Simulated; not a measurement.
# Sc: electrical resistivity against temperature

Sc, hexagonal, space group P6₃/mmc (No. 194); a = 3.319 Å and c = 5.161 Å. Computed with PBE: phonons by linear response on 3 × 3 × 2 wavevectors and couplings interpolated to an 18 × 18 × 8 mesh, at the computed lattice constants.

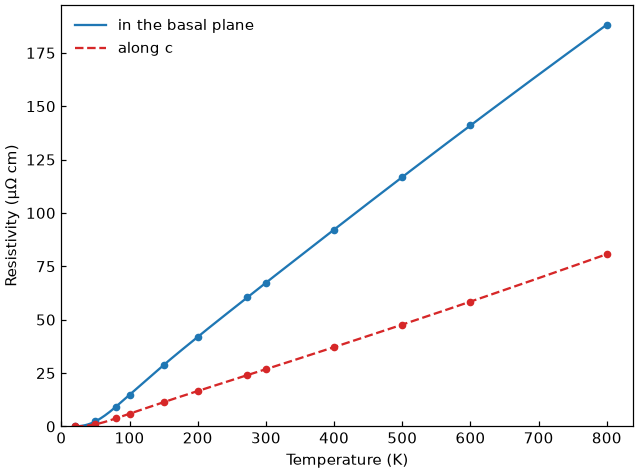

At 300 K scattering by phonons gives 67.3 μΩ cm in the basal plane and 26.8 μΩ cm along c. Above room temperature the resistivity in the basal plane rises as T to the power 1.05, almost in proportion to T. Between the two finest meshes of electron states the mean over directions at 300 K still changes by 6 %. Impurities, defects and surfaces, which add to the resistivity of a real sample, are left out.

Run time: 2.5 min on 4 threads of Arm Neoverse V2, shared host (DFPT phonons and electron-phonon coupling, PBE, Sc, 2 atoms, k-mesh 9×9×6, cutoff 420 eV, q-mesh 3×3×2, dense mesh 18×18×8).
